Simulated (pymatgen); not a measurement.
# X-ray and neutron powder patterns of InFe₂O₄

InFe₂O₄, trigonal, space group R3m (No. 160); a = 3.457 Å and c = 24.837 Å (computed by DFT). Both patterns were computed from this one structure by kinematic theory, for Mo Kα₁ radiation (0.7093 Å) and neutrons of 2.0775 Å (nuclear scattering alone). The axis d doesn’t depend on the wavelength, so lines of the same planes stand at the same place.

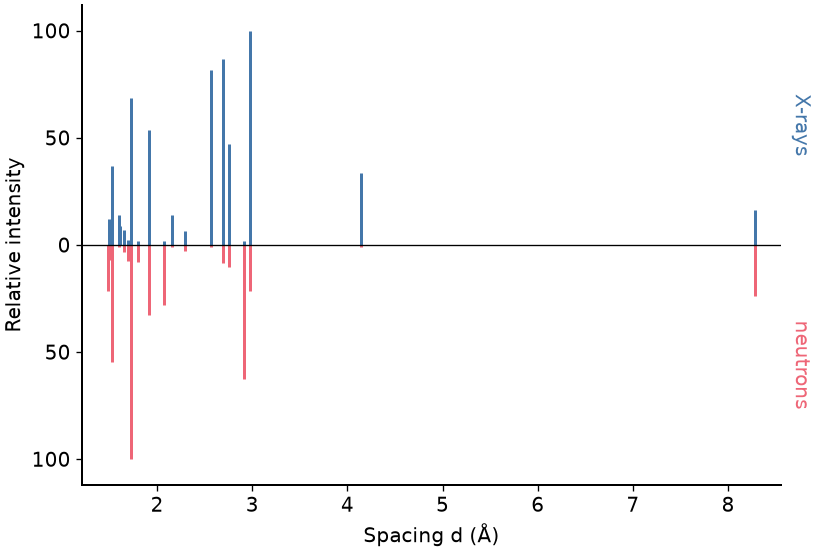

In the range that both cover, (101) (d = 2.972 Å) is the strongest line with X-rays and (110) (d = 1.728 Å) with neutrons. (012) goes from 2 % with X-rays to 63 % with neutrons. (015) goes from 82 % with X-rays to 1 % with neutrons. X-rays scatter from electrons, so In with 49 of them outweighs O with 8, and the atoms' scattering falls off towards small d. Neutrons scatter from nuclei, without such a fall-off, and with scattering lengths that have nothing to do with the number of electrons: 4.1 fm for In, 9.4 fm for Fe and 5.8 fm for O. The X-ray pattern was computed with B factors of 0.5 to 1.0 Å², the neutron pattern with the atoms at rest. Both patterns are scaled to their strongest line in the range shown; lines under about 0.5 % are missing. The structure is taken as given: this run doesn't tell whether it is the form that the compound takes at room conditions.

Wall times of the underlying runs (pymatgen, InFe2O4), all on 1 thread of Arm Neoverse V2, shared host:

| run | wall time |
| --- | --- |
| X-ray powder pattern | 1.3 s |
| neutron powder pattern | 1.3 s |
